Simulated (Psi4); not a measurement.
# C2H2 (acetylene): BHLYP/def2-TZVPPD

Aim: the vertical ionisation energy of C2H2 (acetylene) at BHLYP/def2-TZVPPD, from 2 runs. 

Program for the calculation: Psi4 1.11.

2 further runs of the same task are left out: 1 that didn't finish, 1 set aside as unsound or not needed.

**What was measured.**

NIST CCCBDB quotes, for the gas: vertical ionisation energy 11.49 eV.

How close the calculation comes is told below.

### 1 The system as given

C2H2 has 4 atoms, charge 0, and is taken as a singlet. As SMILES, `C#C`. The shape is that of a PBE0-D4/def2-TZVP optimisation.

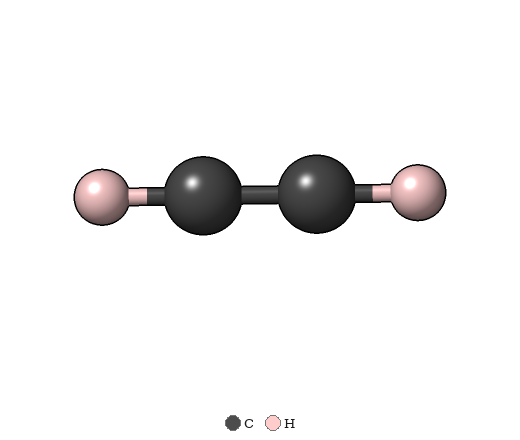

The structure, seen from a chosen angle (carbon dark grey, hydrogen pink).

### 2 Energy and forces at BHLYP/def2-TZVPPD

File c2h2.in:

```
memory 1600 MB

molecule mol {
  0 1
  C      0.155500    -0.542100     0.200400
  C     -0.155500     0.542100    -0.200400
  H      0.432200    -1.506500     0.556900
  H     -0.432200     1.506500    -0.556900
  symmetry c1
  no_reorient
  no_com
}

set globals {
  basis def2-TZVPPD
  puream true
  e_convergence 1e-09
  d_convergence 1e-08
  scf_type pk
  dft_radial_points 99
  dft_spherical_points 590
}

result, w = gradient("bhhlyp", return_wfn=True)
oeprop(w, "WIBERG_LOWDIN_INDICES", "LOWDIN_CHARGES", "QUADRUPOLE", title="BHHLYP")
print_variables()
```

Command:

```
$ psi4 -n 1 c2h2.in c2h2.out
```

c2h2.out:

```text
[...]
  Running in c1 symmetry.
[...]
  Nuclear repulsion =   24.845404811350292
[...]
  Multiplicity = 1
[...]
  Nalpha       = 7
  Nbeta        = 7
[...]
    Number of basis functions: 108
[...]
   @RKS iter   1:   -77.18563663696760   -6.26622e-01   4.63262e-03 ADIIS/DIIS
[...]
   @RKS iter   7:   -77.31092327971201   -3.20028e-11   9.64481e-09 DIIS
[...]
    Orbital Energies [Eh]
    ---------------------
    Doubly Occupied:
       1A    -10.594090     2A    -10.590921     3A     -0.869148
       4A     -0.652580     5A     -0.577591     6A     -0.350108
       7A     -0.350108
[...]
  @RKS Final Energy:   -77.31092327971201
   => Energetics <=
    Nuclear Repulsion Energy =             24.8454048113502921
    One-Electron Energy =                -152.0500525657151343
    Two-Electron Energy =                  55.8534132640118202
    DFT Exchange-Correlation Energy =      -5.9596887893589869
    Empirical Dispersion Energy =           0.0000000000000000
    VV10 Nonlocal Energy =                  0.0000000000000000
    Total Energy =                        -77.3109232797120143
[...]
  -Total Gradient:
     Atom            X                  Y                   Z
    ------   -----------------  -----------------  -----------------
       1        0.004295829320    -0.014991189002     0.005542733135
       2       -0.004295829321     0.014991189006    -0.005542733137
       3        0.001889374119    -0.006580243129     0.002432164579
       4       -0.001889374118     0.006580243125    -0.002432164577
[...]
 Multipole Moments:
 ------------------------------------------------------------------------------------
     Multipole            Electronic (a.u.)      Nuclear  (a.u.)        Total (a.u.)
 ------------------------------------------------------------------------------------
 L = 1.  Multiply by 2.5417464519 to convert [e a0] to [Debye]
 Dipole X            :          0.0000000            0.0000000            0.0000000
 Dipole Y            :         -0.0000000            0.0000000           -0.0000000
 Dipole Z            :          0.0000000            0.0000000            0.0000000
 Magnitude           :                                                    0.0000000
 L = 2.  Multiply by 1.3450342976 to convert [e a0^2] to [Debye ang]
 Quadrupole XX       :        -12.2568486            2.3703181           -9.8865304
 Quadrupole XY       :          7.0648227           -8.2626484           -1.1978257
[...]
```

Run time: 23 s. Hardware: 1 thread of Intel Xeon Platinum 8259CL at 2.50GHz (Skylake/Cascade Lake), shared host; peak memory 0.58 GiB.

### 3 The doublet cation: a single-point energy at UBHLYP/def2-TZVPPD

File job.in:

```
memory 1600 MB

molecule {
  1 2
  C      0.155500    -0.542100     0.200400
  C     -0.155500     0.542100    -0.200400
  H      0.432200    -1.506500     0.556900
  H     -0.432200     1.506500    -0.556900
  symmetry c1
  no_reorient
  no_com
}

set {
  reference            uks
  puream               true
  e_convergence        1e-09
  d_convergence        1e-08
  scf_type             pk
  dft_radial_points    99
  dft_spherical_points 590
  maxiter              200
}

energy("bhhlyp/def2-TZVPPD")
print_variables()
```

Command:

```
$ psi4 -n 1 job.in job.out
```

job.out:

```text
[...]
  Running in c1 symmetry.
[...]
  Nuclear repulsion =   24.845404811350292
[...]
  Multiplicity = 2
[...]
  Nalpha       = 7
  Nbeta        = 6
[...]
    Number of basis functions: 108
[...]
   @UKS iter   1:   -76.88405949491634   -3.25045e-01   2.06061e-03 DIIS/ADIIS
[...]
   @UKS iter   9:   -76.90486066718236   -2.00373e-12   1.06861e-09 DIIS
[...]
   @S^2 Observed:                7.522654847E-01
[...]
    Orbital Energies [Eh]
    ---------------------
    Alpha Occupied:
       1A    -10.981383     2A    -10.978053     3A     -1.265302
       4A     -0.979114     5A     -0.911485     6A     -0.744632
       7A     -0.704264
    Alpha Virtual:
       8A     -0.260838     9A     -0.234888    10A     -0.142411
      11A     -0.139550    12A     -0.104969    13A     -0.042975
      14A     -0.041769    15A     -0.036133    16A     -0.004931
      17A     -0.004150    18A      0.018809    19A      0.025690
      20A      0.061844    21A      0.082733    22A      0.102082
      23A      0.106175    24A      0.113729    25A      0.122295
[...]
  @UKS Final Energy:   -76.90486066718236
   => Energetics <=
    Nuclear Repulsion Energy =             24.8454048113502921
    One-Electron Energy =                -147.0436148102036213
    Two-Electron Energy =                  51.0956263051416428
    DFT Exchange-Correlation Energy =      -5.8022769734706694
    Empirical Dispersion Energy =           0.0000000000000000
    VV10 Nonlocal Energy =                  0.0000000000000000
    Total Energy =                        -76.9048606671823620
[...]
 Multipole Moments:
 ------------------------------------------------------------------------------------
     Multipole            Electronic (a.u.)      Nuclear  (a.u.)        Total (a.u.)
 ------------------------------------------------------------------------------------
 L = 1.  Multiply by 2.5417464519 to convert [e a0] to [Debye]
 Dipole X            :         -0.0000000            0.0000000           -0.0000000
 Dipole Y            :          0.0000000            0.0000000            0.0000000
 Dipole Z            :         -0.0000000            0.0000000           -0.0000000
 Magnitude           :                                                    0.0000000
[...]
```

Run time: 24 s. Hardware: 1 thread of Intel Xeon Platinum 8259CL at 2.50GHz (Skylake/Cascade Lake), shared host; peak memory 0.58 GiB.

### 4 Summary of results

At BHLYP/def2-TZVPPD:

| quantity | value |
| --- | --- |
| singlet C2H2: total energy | -77.31092 Eh |
| singlet C2H2: dipole moment | 0.00 D |
| singlet C2H2: HOMO energy | -9.53 eV |
| singlet C2H2: LUMO energy | 1.02 eV |
| singlet C2H2: HOMO–LUMO gap | 10.55 eV |
| singlet C2H2: largest force on an atom | 0.851 eV/Å |
| doublet cation: total energy | -76.90486 Eh |
| doublet cation: HOMO energy (highest over α and β) | -18.82 eV |
| doublet cation: LUMO energy (lowest over α and β) | -12.67 eV |
| doublet cation: ⟨S²⟩ | 0.752 |
| vertical ionisation energy (to the doublet cation) | 11.050 eV |

**Reading.** Removing an electron at fixed nuclei costs 11.05 eV (1066 kJ/mol). The largest force (singlet C2H2) is 0.85 eV/Å: the shape isn't a stationary point for this species at this level. The negative HOMO energy of the first species, 9.53 eV, lies 1.52 eV below that difference. The measured vertical value is 11.49 eV (NIST CCCBDB): this level is 0.44 eV (4 %) too low.
